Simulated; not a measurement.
**Run report: Th2RhSi3, geometry relaxation**

The run: geometry relaxation of Th2RhSi3 (6 atoms in the cell). Method and program: DFT PBE, scalar-relativistic, plane waves, PAW, no spin polarisation.

The structure derives from a Materials Project entry. It belongs to a series of runs on one base structure; here: volume 20.607 Å³/atom.

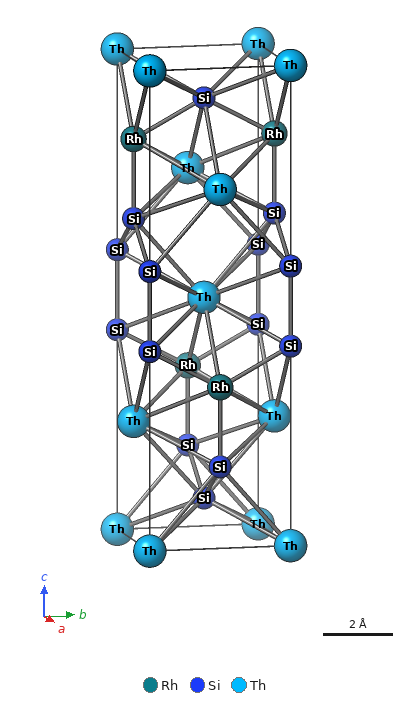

Fig. 1: The input geometry (ball-and-stick view of the cell 2 times as large as that of the calculation, set on its symmetry axes, seen slightly off an axis).

### Input file
```yaml
crystal:
  lattice:
    - [-2.0405725124, 2.1230663634, 7.1348604538]
    - [2.0405725124, -2.1230663634, 7.1348604538]
    - [2.0405725124, 2.1230663634, -7.1348604538]
  atoms:
    - { symbol: Rh, position: [0.1645823512, 0.6645823512, 0.5] }
    - { symbol: Si, position: [0.5845972147, 0.5845972147, 0.0] }
    - { symbol: Si, position: [0.3302393329, 0.8302393329, 0.5] }
    - { symbol: Si, position: [0.4178952372, 0.4178952372, 0.0] }
    - { symbol: Th, position: [0.7526326971, 0.2526326971, 0.5] }
    - { symbol: Th, position: [5.2177e-05, 5.2177e-05, 0.0] }
basis:
  ecutwfc: 420
  ecutrho_ratio: 4
kpoints:
  mp_grid: { grid: [8, 8, 8] }
hamiltonian:
  xc: pbe
scf:
  occupations: { method: gaussian, width: 0.05 }
output:
  forces: true
  stress: true
  eigenvalues: true
relax:
  f_tol: 0.01
  max_steps: 40
  cell: { stress_tol: 0.1, fix: [volume] }
```

Command:
```bash
dft run input.yaml --threads 8 --pin off --max-ram 12288MiB --backend cpu --events-out ev --progress --plain --runs-dir out
```

### Log
```
basis.fft_grid_basis auto: the FFT boxes are laid along the combinations [[1, 0, 1], [0, 1, 1], [0, 0, 1]] of the cell's own vectors, 4.246, 4.081 and 7.719 Å long. The dense box has 30×30×54 points. Along the cell's own vectors, as sized, it would have 54×54×54, 3.24 times as many. Of the 4 symmetry operations that the crystal satisfies within crystal.symmetry.tolerance (time reversal apart; of a slab, those that keep its plane) the dense box along the cell's own vectors carries 4, and the one as laid loses 3 of those. basis.fft_grid_basis: typed keeps the cell's own vectors: state it where this run's energies or levels are differenced outside the engine with another run's, or held beside a run that keeps those vectors.
Engine: dft, aarch64-unknown-linux-gnu
Pseudopotentials: kind: paw
Pseudopotential: Rh, paw, valence charge 17, recommended cutoff 420 eV (normal), Rh.paw
Pseudopotential: Si, paw, valence charge 4, recommended cutoff 420 eV (normal), Si.paw
Pseudopotential: Th, paw, valence charge 12, recommended cutoff 420 eV (normal), Th.paw
Functional definition: PBE
  parameter kappa = 0.804
  parameter beta = 0.06672455060314922
  exchange = pbe_x(kappa = kappa, mu = beta*pi^2/3)
  correlation = pbe_c(beta = beta)
Crystal: 6 atoms, lattice volume = 123.641 Å³
Basis set: ecut = 420 eV, 2403 PW (Γ), FFT grids on a1+a3, a2+a3, a3, exchange–correlation on 60×60×108 points (8 copies of the dense FFT grid, shifted against one another)
Bands: 33, of which v1, the nominal top of the filled ones, is band 27 counted from 1 (26 counted from 0)
Symmetry: 4 space group operations
Space group: Imm2 (ITA 44), of the structure as read, at distance tolerance 5.0e-5 Å
k-points: 95 of 512 (time reversal used)
Non-local potential: Rh, projectors of the file, l = 0: 3, l = 1: 2, l = 2: 2, l = 3: 1
Non-local potential: Si, projectors of the file, l = 0: 2, l = 1: 2, l = 2: 2
Non-local potential: Th, projectors of the file, l = 0: 3, l = 1: 2, l = 2: 2, l = 3: 3
PAW form: soft (Blöchl's): semilocal exchange-correlation on the pseudo side does not see the compensation charge
PAW one-centre angular grid: Rh, 590 points (default); XC on 64 Gauss nodes
PAW one-centre angular grid: Si, 110 points (default); XC on 64 Gauss nodes
PAW one-centre angular grid: Th, 590 points (default); XC on 64 Gauss nodes
Initial density: superposition of atomic densities (neutral atoms: chi_scale 0, normalization atom), corrected by the library's trained network
Initial wavefunctions: pseudopotential atomic-orbital guess
Functional: x = pbe(κ = 0.804, μ = 0.2195149727645171), c = pbe(β = 0.06672455060314922)
SCF iter   1: F=—  HF=-34783.182158 eV  |F-HF|=—  |Δ(HF+E_count)|=         —  Δρ=4.40e-3  dr2=4.13e-2  ethr=1.77e-3  ⟨swp⟩=6.6  Hψ=14171  notcnv=0
preconditioner: auto → Kerker (q_TF=auto, 2.369 Å⁻¹)  [metal: Δε(μ)=0.029 eV  Ē_g=9.102 eV  σ=0.050 eV  W_gap=0.31  n_scr=32 (ndim 8)  ℏωp=21.4 eV  f_vac=0.000  D(μ)=2.13/eV (n_scr^D=12)]
SCF iter   2: F=—  HF=-34783.180979 eV  |F-HF|=—  |Δ(HF+E_count)|=   1.18e-3  Δρ=2.40e-3  dr2=9.85e-3  ethr=7.79e-5  ⟨swp⟩=1.8  Hψ=4077  notcnv=0  defer=28
SCF iter   3: F=—  HF=-34783.180292 eV  |F-HF|=—  |Δ(HF+E_count)|=   6.87e-4  Δρ=7.59e-4  dr2=1.34e-3  ethr=1.86e-5  ⟨swp⟩=2.1  Hψ=4143  notcnv=0  defer=28
SCF iter   4: F=—  HF=-34783.180179 eV  |F-HF|=—  |Δ(HF+E_count)|=   1.13e-4  Δρ=1.92e-4  dr2=9.27e-5  ethr=2.53e-6  ⟨swp⟩=2.3  Hψ=3960  notcnv=0  defer=28
SCF iter   5: F=—  HF=-34783.180184 eV  |F-HF|=—  |Δ(HF+E_count)|=   4.67e-6  Δρ=4.61e-5  dr2=3.47e-6  ethr=1.75e-7  ⟨swp⟩=2.1  Hψ=4161  notcnv=0  defer=40
SCF iter   6: F=—  HF=-34783.180184 eV  |F-HF|=—  |Δ(HF+E_count)|=   1.25e-8  Δρ=1.57e-5  dr2=5.55e-7  ethr=6.55e-9  ⟨swp⟩=2.1  Hψ=4639  notcnv=0  defer=48
SCF iter   7: F=-34783.180184 eV  HF=-34783.180184 eV  |F-HF|=7.24e-9  |Δ(HF+E_count)|=   3.91e-8  Δρ=2.10e-6  dr2=1.17e-8  ethr=1.89e-10  ⟨swp⟩=12.1  Hψ=14465  notcnv=0
SCF 1 converged in 7 iterations: F = -34783.180184 eV  dr2 = 1.17e-8
  greatest PAW one-centre occupation: 1.000 electrons in one spin orbital (limit 2), on the Rh atom at site 0 (counted from 0), in its partial waves of l = 0
relax step   1: F+E_penalty+E_count = -34783.18018382 eV  Δ(F+E_penalty+E_count) = +0.000e0 eV  max|allowed force component| = 6.270e-3 eV/Å  Δτ_max = 0.0000 Å  P = +0.010 GPa  Ω = 123.641 Å³  fix = [volume]  reactions: volume +0.010 GPa  (7 SCF iters, dr2 threshold 1.00e-7 eV, accepted)
Initial density: handed on by an earlier stage of this run
Initial wavefunctions: pseudopotential atomic-orbital guess (no wavefunctions were taken with the density)
iter 1 solved again at ethr=2.28e-6 eV; its pass at ethr=3.10e-3 eV (dr2=1.21e-3 eV) is discarded
SCF iter   1: F=—  HF=-34783.180173 eV  |F-HF|=—  |Δ(HF+E_count)|=         —  Δρ=2.60e-6  dr2=1.44e-8  ethr=2.28e-6  ⟨swp⟩=3.1  Hψ=21841  notcnv=0
eigensolver tolerance schedule: the retry pair's looser diagonalisation over-reported the residual by 84222.79 of it (diagonalisation noise at an unbounded share of the residual, at the tolerance the schedule requests for it); recorded, not acted on — ethr = c·dr2/N_el stays at c = 1.0e-1
preconditioner: auto → Kerker (q_TF=auto, 2.369 Å⁻¹)  [metal: Δε(μ)=0.006 eV  Ē_g=9.105 eV  σ=0.050 eV  W_gap=0.06  n_scr=32 (ndim 8)  ℏωp=21.4 eV  f_vac=0.000  D(μ)=2.69/eV (n_scr^D=16)]
SCF iter   2: F=—  HF=-34783.180184 eV  |F-HF|=—  |Δ(HF+E_count)|=   1.10e-5  Δρ=1.45e-6  dr2=4.66e-9  ethr=2.71e-11  ⟨swp⟩=4.0  Hψ=8845  notcnv=0
SCF iter   3: F=—  HF=-34783.180184 eV  |F-HF|=—  |Δ(HF+E_count)|=  3.64e-11  Δρ=6.13e-7  dr2=7.23e-10  ethr=8.79e-12  ⟨swp⟩=1.2  Hψ=3227  notcnv=0
iter 4 did not close the SCF: its close was put off for the readings that it lacked (scf_convergence_deferred on its scf_iter line)
SCF iter   4: F=-34783.180184 eV  HF=-34783.180184 eV  |F-HF|=2.18e-11  |Δ(HF+E_count)|=  2.91e-11  Δρ=2.03e-7  dr2=5.78e-11  ethr=1.36e-12  ⟨swp⟩=2.3  Hψ=4239  notcnv=0
iter 5 did not close the SCF: its close was put off for the readings that it lacked (scf_convergence_deferred on its scf_iter line)
SCF iter   5: F=-34783.180184 eV  HF=-34783.180184 eV  |F-HF|=0.00e0  |Δ(HF+E_count)|=  7.28e-12  Δρ=1.21e-7  dr2=1.74e-11  ethr=1.00e-12  ⟨swp⟩=1.0  Hψ=3135  notcnv=0
iter 6 did not close the SCF: its close was put off for the readings that it lacked (scf_convergence_deferred on its scf_iter line)
SCF iter   6: F=-34783.180184 eV  HF=-34783.180184 eV  |F-HF|=1.46e-11  |Δ(HF+E_count)|=  7.28e-12  Δρ=4.53e-8  dr2=2.32e-12  ethr=1.00e-12  ⟨swp⟩=1.0  Hψ=3135  notcnv=0
iter 7 did not close the SCF: its close was put off for the readings that it lacked (scf_convergence_deferred on its scf_iter line)
SCF iter   7: F=-34783.180184 eV  HF=-34783.180184 eV  |F-HF|=0.00e0  |Δ(HF+E_count)|=  1.46e-11  Δρ=1.95e-8  dr2=3.76e-13  ethr=1.00e-12  ⟨swp⟩=1.0  Hψ=3135  notcnv=0
SCF iter   8: F=-34783.180184 eV  HF=-34783.180184 eV  |F-HF|=0.00e0  |Δ(HF+E_count)|=  1.46e-11  Δρ=7.64e-9  dr2=9.40e-14  ethr=1.00e-12  ⟨swp⟩=2.8  Hψ=8708  notcnv=0
SCF 2 converged in 8 iterations: F = -34783.180184 eV  dr2 = 9.40e-14
relax step   2: F+E_penalty+E_count = -34783.18018383 eV  Δ(F+E_penalty+E_count) = -6.585e-9 eV  max|allowed force component| = 6.190e-3 eV/Å  Δτ_max = 0.0000 Å  P = +0.010 GPa  Ω = 123.641 Å³  fix = [volume]  reactions: volume +0.010 GPa  stress off target by 3.25e-2 GPa on what of the cell is left free  SCF on the basis re-selected at this cell (its energy is not comparable with the rows above)  (8 SCF iters)
```

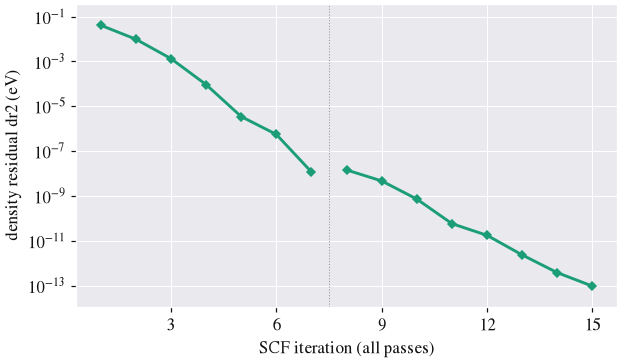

Fig. 2: Convergence of the self-consistent field: density residual dr2 against the SCF iteration. The dotted lines part the SCF passes of the relaxation: geometry steps, rejected trials and re-solves on a re-selected basis. The passes take 7 and 8 iterations.

```
basis re-selected at this cell: Δ(F+E_penalty+E_count) = -6.585e-9 eV, ΔP = +0.000 GPa vs the last step (what re-selecting the basis moved, of the pressure what is left beyond the Pulay correction that the steps carried, after the strain that the cell walked since its last selection, with what the two solves' SCF thresholds leave and, on support functions, any second-order correction that the steps lacked; it is no measure of the basis error at this ecutwfc). This SCF's stress stands 3.25e-2 GPa from its target on what of the cell is left free (relax.cell.stress_tol is 1.00e-1 GPa) and its largest allowed force component is 6.19e-3 eV/Å (relax.f_tol is 1.00e-2 eV/Å): within both
SCF converged after 8 iterations
Free energy (F): -34783.180184 eV
Harris-Foulkes:  -34783.180184 eV  (|F-HF|=0.00e0)
Internal energy: -34783.176819 eV  (E = F + TS)
E sigma→0 (E₀):  -34783.178501 eV
Entropy (-TS):   -0.003365 eV (-0.561 meV/atom)
Fermi energy:    14.154963 eV
--- Per-component energies (eV) ---
  E_band       = -159.104081
  E_kinetic    = 1151.023232
  E_local      = -3678.600171  (includes V_loc(G=0)·N_el)
  E_nonlocal   = 747.394755
  E_hartree    = 1385.952278
  E_xc         = -1169.097004
  E_vxc        = -779.139782  (∫ρ·V_xc dr)
  E_paw        = -29222.294378  (= ΣΔE_a)
  E_vpaw       = -371.687599  (= ΣTr[D̂ρ^β])
  E_aug_tail   = 0.000911  (compensation charges beyond the density's cutoff)
  E_ewald      = -3997.556441
  E_smearing   = -0.003365  (= −TS)
  E_closure    = -0.000000  (closes the sum)
  Σ components = -34783.180184   (vs F -34783.180184, Δ=0.00e0)
--- Forces (eV/Å), atoms counted from 1 ---
  atom   1  Rh     0.00000000     0.00000000    -0.00015783
  atom   2  Si     0.00000000     0.00000000    -0.00541826
  atom   3  Si     0.00000000     0.00000000     0.00554481
  atom   4  Si     0.00000000     0.00000000     0.00144398
  atom   5  Th     0.00000000     0.00000000     0.00477752
  atom   6  Th     0.00000000     0.00000000    -0.00619026
  max |Σ_I F_I| component: 3.24e-8 eV/Å
--- Stress (GPa, compression-positive) ---
       -0.021410       0.000000       0.000000
        0.000000       0.008769       0.000000
        0.000000       0.000000       0.042495
  P = ⅓ Tr σ = 0.0100 GPa (0.100 kbar)
--- Band table (eV; the first three rows and the last of 95) ---
  k-point 0: bands = ["-64.1531", "-32.1852", "-32.1136", "-31.9537", "-25.3087", "-25.2729", "-3.7183", "-3.2046", "-3.1814", "-3.1222", "-3.0606", "-3.0260", "3.1995", "5.9705", "7.5677", "9.9862", "10.4197", "10.7915", "10.9004", "11.4376", "11.4956", "11.6978", "12.1492", "13.0200", "13.3466", "13.6103", "13.6283", "14.8432", "15.1341", "15.4969", "15.4976", "15.7571", "16.0421"]
  k-point 1: bands = ["-64.1531", "-32.1850", "-32.1140", "-31.9542", "-25.3039", "-25.2703", "-3.6692", "-3.2763", "-3.2424", "-3.2008", "-3.1449", "-3.0170", "3.5499", "6.0461", "7.7596", "9.7533", "10.1982", "10.2511", "10.8275", "11.2280", "11.5478", "11.8624", "12.4607", "13.0629", "13.3666", "13.5520", "13.7208", "14.7702", "14.7966", "15.3268", "15.7806", "15.8624", "16.1034"]
  k-point 2: bands = ["-64.1531", "-32.1847", "-32.1148", "-31.9553", "-25.2930", "-25.2640", "-3.5650", "-3.4249", "-3.3723", "-3.3476", "-3.2888", "-3.0320", "4.2494", "6.0513", "7.6903", "9.5201", "9.8403", "10.3440", "10.5794", "11.2355", "11.5005", "11.9069", "11.9651", "12.7605", "13.3836", "13.6104", "14.6536", "14.7472", "15.0347", "15.2489", "15.5339", "16.1222", "16.2707"]
  k-point 94: bands = ["-64.1531", "-32.1852", "-32.1136", "-31.9537", "-25.3024", "-25.2792", "-3.4775", "-3.3117", "-3.2573", "-3.1467", "-3.1271", "-3.0352", "3.5944", "5.1264", "8.3799", "10.1695", "10.3350", "10.5529", "10.6115", "11.4987", "11.6563", "11.7146", "11.8011", "12.4774", "13.5356", "13.6523", "13.9622", "15.1028", "15.1797", "15.2216", "15.7261", "16.0356", "16.1378"]
--- Relaxed structure (1 steps of the walk, 1 accepted, 1 SCFs on fresh bases) ---
  F+E_penalty+E_count = -34783.18018383 eV   max|allowed force component| = 6.190e-3 eV/Å   (the final SCF, on the basis selected at the relaxed cell)
  cell:  # Å, volume = 123.6406 Å³
    - [-2.0405725124, 2.1230663634, 7.1348604538]
    - [2.0405725124, -2.1230663634, 7.1348604538]
    - [2.0405725124, 2.1230663634, -7.1348604538]
  atoms:
    - { symbol: Rh, position: [0.1645823512, 0.6645823512, 0.5] }
    - { symbol: Si, position: [0.5845972146999999, 0.5845972146999999, 0.0] }
    - { symbol: Si, position: [0.33023933289999996, 0.8302393329, 0.5] }
    - { symbol: Si, position: [0.41789523719999994, 0.41789523719999994, 0.0] }
    - { symbol: Th, position: [0.7526326970999999, 0.2526326971, 0.49999999999999994] }
    - { symbol: Th, position: [5.2177e-5, 5.2177e-5, 0.0] }
```

### Trajectory as extended XYZ (Å, eV, eV/Å), 2 frames, from step=1 to step=2
```
6
Lattice="-2.0406 2.1231 7.1349 2.0406 -2.1231 7.1349 2.0406 2.1231 -7.1349" Properties=species:S:1:pos:R:3:forces:R:3 step=1 energy=-34783.18018 pressure_GPa=0.01
Rh    2.0406    0.0000    2.3485    0.0000   0.0000  -0.0002
Si    0.0000    0.0000    8.3420    0.0000   0.0000  -0.0055
Si    2.0406    0.0000    4.7124    0.0000   0.0000   0.0056
Si    0.0000    0.0000    5.9632    0.0000   0.0000   0.0015
Th    0.0000    2.1231    3.6050    0.0000   0.0000   0.0049
Th    0.0000    0.0000    0.0007    0.0000   0.0000  -0.0063
6
Lattice="-2.0406 2.1231 7.1349 2.0406 -2.1231 7.1349 2.0406 2.1231 -7.1349" Properties=species:S:1:pos:R:3:forces:R:3 step=2 energy=-34783.18018 pressure_GPa=0.01
Rh    2.0406    0.0000    2.3485    0.0000   0.0000  -0.0002
Si    0.0000    0.0000    8.3420    0.0000   0.0000  -0.0054
Si    2.0406    0.0000    4.7124    0.0000   0.0000   0.0055
Si    0.0000    0.0000    5.9632    0.0000   0.0000   0.0014
Th    0.0000    2.1231    3.6050    0.0000   0.0000   0.0048
Th    0.0000    0.0000    0.0007    0.0000   0.0000  -0.0062
```

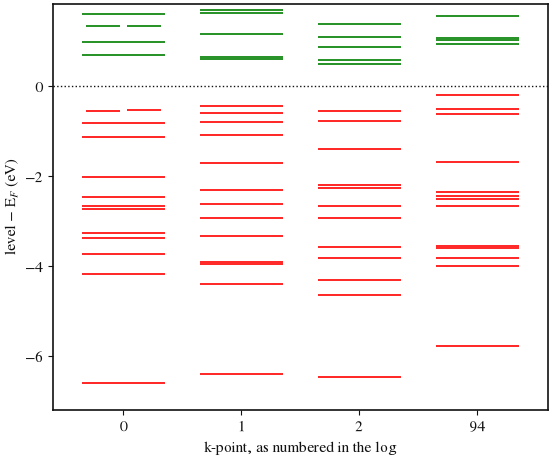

Fig. 3: Kohn–Sham levels near the Fermi level (dotted) at the few k-points that the log prints; levels within 0.02 eV of each other stand side by side. The system is metallic on the full mesh.

### Summary

- outcome: converged
- space group (tolerance 0.01 Å): Imm2 (44)
- electrons treated: 53
- free energy: −34783.1802 eV
- Fermi energy: 14.155 eV
- gap on the k-point mesh: none (metallic)
- pressure: 0.01 GPa
- final volume: 123.64 Å³
- largest force (length of the vector) at the end: 0.006 eV/Å
- final cell: a = 7.719 Å, b = 7.719 Å, c = 7.719 Å, α = 149.34°, β = 148.07°, γ = 44.85°
- hardware: 8 threads of Arm Neoverse V1, 24 GiB of memory available, shared host
- wall time: 13 s (CPU time 1.7 min)
- peak memory: 0.74 GiB

### Remarks

Spin–orbit coupling is left out, which matters for Th.
